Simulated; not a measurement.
# B₂Cl₂F₂H₂S₂: single points with varied inputs, part 2 of 2

Gaussian basis; the settings change from run to run. The steps go on from the part before.

**9. revPBE/aug-cc-pVTZ**

Set apart from the defaults: coordinates scaled by 1.25, a point charge of 1.00 e beside it, D3(BJ) with three-body dispersion.

in.yaml

```yaml
crystal:
  periodic: [false, false, false]
  atoms:
    - {symbol: F, position_ang: [-1.190320, -1.864152, -1.948195]}
    - {symbol: B, position_ang: [0.065300, -1.397264, -0.932491]}
    - {symbol: Cl, position_ang: [1.877246, -2.710943, -0.842922]}
    - {symbol: S, position_ang: [-0.756858, -0.976452, 1.400254]}
    - {symbol: B, position_ang: [0.446791, 1.201035, 1.077128]}
    - {symbol: F, position_ang: [-0.548334, 2.508284, 1.433570]}
    - {symbol: Cl, position_ang: [2.436120, 1.095412, 2.101017]}
    - {symbol: S, position_ang: [0.785709, 0.960656, -1.397161]}
    - {symbol: H, position_ang: [-2.255508, -0.381548, 0.915586]}
    - {symbol: H, position_ang: [-0.756394, 1.500972, -1.803036]}
basis:
  gaussian: {orbitals: aug-cc-pVTZ, point_charges: [{charge: 1.00, position_ang: [5.465, -0.483, 0.656]}]}
hamiltonian: {xc: {name: revPBE}, dispersion: d3bjatm}
output: {forces: true}
```

The run is started by

```bash
dft run in.yaml --threads 4 --pin off --events-out ev --progress --plain --max-ram 11315MiB
```

Output:

```text
Functional definition: revPBE
  name "revPBE"
  cite "Zhang & Yang, Phys. Rev. Lett. 80, 890 (1998) doi:10.1103/PhysRevLett.80.890"
  cite "Perdew, Burke & Ernzerhof, Phys. Rev. Lett. 77, 3865 (1996) doi:10.1103/PhysRevLett.77.3865"
  parameter kappa = 1.245
  parameter beta = 0.06672455060314922
  exchange = pbe_x(kappa = kappa, mu = beta*pi^2/3)
  correlation = pbe_c(beta = beta)
2372 factors; their error is unknown
mean field evaluation 1: about -53522.7703 eV, gradient 5.0e1 eV
mean field evaluation 2: about -53439.3522 eV, gradient 2.2e2 eV
mean field evaluation 4: about -53526.3294 eV, gradient 1.9e1 eV
mean field evaluation 8: about -53527.2891 eV, gradient 5.2e-1 eV
mean field evaluation 16: about -53527.2030 eV, gradient 2.4e-3 eV
mean field -53527.20299332 eV, -1967.0884279631 hartree, gradient 2.9e-5 eV, S^2 0.000000; 0 other end points of the search recorded, 0 dependent functions left out
the calculation of the forces begins
reference -53527.20309179 eV, -1967.0884315820 hartree; 48, 48 occupied and 382, 382 virtual orbitals, 2372 factors
Total energy: -53528.00227796 eV, -1967.1178011319 hartree
Atom 0 at    -1.190320    -1.864152    -1.948195 Å, force     4.300011     1.624653     3.475227 eV/Å
Atom 1 at     0.065300    -1.397264    -0.932491 Å, force    -1.781546    -1.229746    -1.746319 eV/Å
Atom 2 at     1.877246    -2.710943    -0.842922 Å, force    -2.654544     2.100195    -0.081955 eV/Å
Atom 3 at    -0.756858    -0.976452     1.400254 Å, force    -1.321175     2.571933    -3.005759 eV/Å
Atom 4 at     0.446791     1.201035     1.077128 Å, force    -1.598282     2.166953     0.675764 eV/Å
Atom 5 at    -0.548334     2.508284     1.433570 Å, force     3.469476    -4.464044    -1.195815 eV/Å
Atom 6 at     2.436120     1.095412     2.101017 Å, force    -2.580817     0.049108    -1.539012 eV/Å
Atom 7 at     0.785709     0.960656    -1.397161 Å, force    -3.872191    -0.533377     1.481156 eV/Å
Atom 8 at    -2.255508    -0.381548     0.915586 Å, force     3.175406    -1.162148     0.919294 eV/Å
Atom 9 at    -0.756394     1.500972    -1.803036 Å, force     3.174382    -1.176486     0.938340 eV/Å
Dipole moment:    -1.290108     0.250479    -0.255474 e Å
```

It took 12 s on 4 threads of Arm Neoverse V2, shared host; peak memory 1.2 GiB.

Largest force 5.779 eV/Å, dipole 6.43 D.

**10. wPBEh/aug-pcseg-2**

Options: charge -1, multiplicity 2, atoms shaken by 0.15 Å, finite nuclei, a point charge of 1.00 e beside it.

in.yaml

```yaml
crystal:
  periodic: [false, false, false]
  atoms:
    - {symbol: F, position_ang: [-1.002074, -1.569050, -1.380024]}
    - {symbol: B, position_ang: [0.031876, -0.989358, -0.935674]}
    - {symbol: Cl, position_ang: [1.383639, -2.050281, -0.699771]}
    - {symbol: S, position_ang: [-0.276404, -0.728731, 1.057600]}
    - {symbol: B, position_ang: [0.506609, 0.939206, 0.849221]}
    - {symbol: F, position_ang: [-0.428167, 2.011376, 1.118024]}
    - {symbol: Cl, position_ang: [1.573487, 0.946538, 1.593366]}
    - {symbol: S, position_ang: [0.771627, 0.761025, -0.870206]}
    - {symbol: H, position_ang: [-1.975707, -0.265884, 0.685586]}
    - {symbol: H, position_ang: [-0.804891, 1.244523, -1.359274]}
basis:
  gaussian: {orbitals: aug-pcseg-2, nuclear_model: gaussian, point_charges: [{charge: 1.00, position_ang: [6.138, 0.549, -0.637]}]}
total_charge: -1
magnetization: {spin_polarized: true, initial_magnetization: 1}
hamiltonian: {xc: {name: wPBEh}}
output: {forces: true}
```

Same command.

Output:

```text
Functional definition: wPBEh
  name "wPBEh"
  cite "Heyd, Scuseria & Ernzerhof, J. Chem. Phys. 118, 8207 (2003) doi:10.1063/1.1564060"
  cite "Krukau, Vydrov, Izmaylov & Scuseria, J. Chem. Phys. 125, 224106 (2006) doi:10.1063/1.2404663"
  cite "Heyd & Scuseria, J. Chem. Phys. 120, 7274 (2004) doi:10.1063/1.1668634"
  cite "Ernzerhof & Perdew, J. Chem. Phys. 109, 3313 (1998) doi:10.1063/1.476928"
  cite "Perdew, Burke & Ernzerhof, Phys. Rev. Lett. 77, 3865 (1996) doi:10.1103/PhysRevLett.77.3865"
  parent pbe
  parameter a = 0.25
  parameter omega = 0.11/bohr
  exchange = wpbe_x - a*pbe_x_sr(omega) + a*exact_x_sr(omega)
  correlation = pbe_c
2256 factors; their error is unknown
185 factors; integrals over basis functions are off by at most 1.2e-6 eV
mean field evaluation 1: about -53518.4495 eV, gradient 2.4e1 eV
mean field evaluation 2: about -53515.1025 eV, gradient 3.4e1 eV
mean field evaluation 4: about -53520.7252 eV, gradient 3.0e0 eV
mean field evaluation 8: about -53520.7852 eV, gradient 1.1e-1 eV
mean field evaluation 16: about -53521.0182 eV, gradient 5.2e-3 eV
mean field evaluation 32: about -53520.1975 eV, gradient 4.2e0 eV
a density is far from that of the atoms, so the factors are made again for it
2882 factors; integrals over basis functions are off by at most 1.1e-3 eV
188 factors; integrals over basis functions are off by at most 1.1e-6 eV
mean field -53521.01930160 eV, -1966.8611814840 hartree, gradient 4.9e-5 eV, S^2 0.750594; 0 other end points of the search recorded, 0 dependent functions left out
the calculation of the forces begins
reference -53521.01938700 eV, -1966.8611846224 hartree; 49, 48 occupied and 381, 382 virtual orbitals, 2882 factors
Total energy: -53521.01938700 eV, -1966.8611846224 hartree
Atom 0 at    -1.002074    -1.569050    -1.380024 Å, force    -3.116769    -0.481043    -2.732255 eV/Å
Atom 1 at     0.031876    -0.989358    -0.935674 Å, force     2.146297     0.645042     3.843027 eV/Å
Atom 2 at     1.383639    -2.050281    -0.699771 Å, force     2.752155    -2.090275    -0.802238 eV/Å
Atom 3 at    -0.276404    -0.728731     1.057600 Å, force    -7.440180    -1.399025     0.462723 eV/Å
Atom 4 at     0.506609     0.939206     0.849221 Å, force   -28.467990     1.595817   -15.382518 eV/Å
Atom 5 at    -0.428167     2.011376     1.118024 Å, force    -0.398487    -0.093150    -0.569783 eV/Å
Atom 6 at     1.573487     0.946538     1.593366 Å, force    31.532979     1.030268    21.087355 eV/Å
Atom 7 at     0.771627     0.761025    -0.870206 Å, force    -2.812516     2.184509    -7.960007 eV/Å
Atom 8 at    -1.975707    -0.265884     0.685586 Å, force     3.541659    -0.999117     1.051454 eV/Å
Atom 9 at    -0.804891     1.244523    -1.359274 Å, force     3.579281    -0.545941     0.895408 eV/Å
Dipole moment:    -3.975973    -0.799238     0.406494 e Å
```

It took 3.3 min on 4 threads of Arm Neoverse V2, shared host; peak memory 4.5 GiB.

Largest force 37.948 eV/Å, ⟨S²⟩ 0.751.

**11. The runs in one table**

```tsv
level	charge	multiplicity	geometry	functions	energy (eV)	time
B2PLYP/def2-mTZVPP	0	3	relaxed	204	-53519.409	62 s
wB97M-V/cc-pVTZ	0	1	shaken	284	-53541.178	22 s
B2PLYP/x2c-TZVPPall	1	2	relaxed, point charge	320	-53656.629	2.4 min
SVWN5/cc-pVTZ	0	1	relaxed	284	-53343.156	3.1 s
PBE/def2-mTZVPP	1	2	relaxed	204	-53508.847	29 s
PBE-QIDH/def2-TZVPP	0	1	relaxed	320	-53513.683	31 s
B2PLYP/STO-3G	0	1	relaxed	58	-52908.477	1.5 s
revPBE/aug-cc-pVTZ	0	1	scaled, point charge	430	-53528.002	12 s
wPBEh/aug-pcseg-2	-1	2	shaken, point charge	430	-53521.019	3.3 min
```

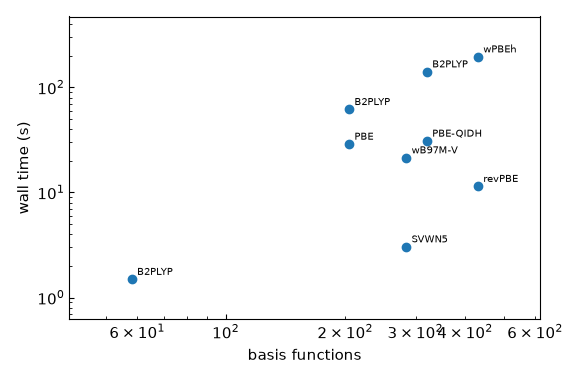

Wall time against the number of basis functions (shared host).

**12. Results**

The summary covers parts 1 to 2.

| quantity | value |
| --- | --- |
| runs | 9 |
| quickest | B2PLYP/STO-3G, 1.5 s |
| slowest | wPBEh/aug-pcseg-2, 3.3 min |
| spread of total energies, same state and geometry | 605.2 eV |

What this shows: wPBEh/aug-pcseg-2 took 131 times as long as B2PLYP/STO-3G. The jobs differ in tasks and options as well as level. The totals spread over 605 eV; they can't be compared across methods or bases. At the PBE0-D4/def2-TZVP geometry and in the same state, the sound runs without point charges leave forces up to 0.52 eV/Å (SVWN5/cc-pVTZ), against 4.3 eV/Å where the atoms were moved.
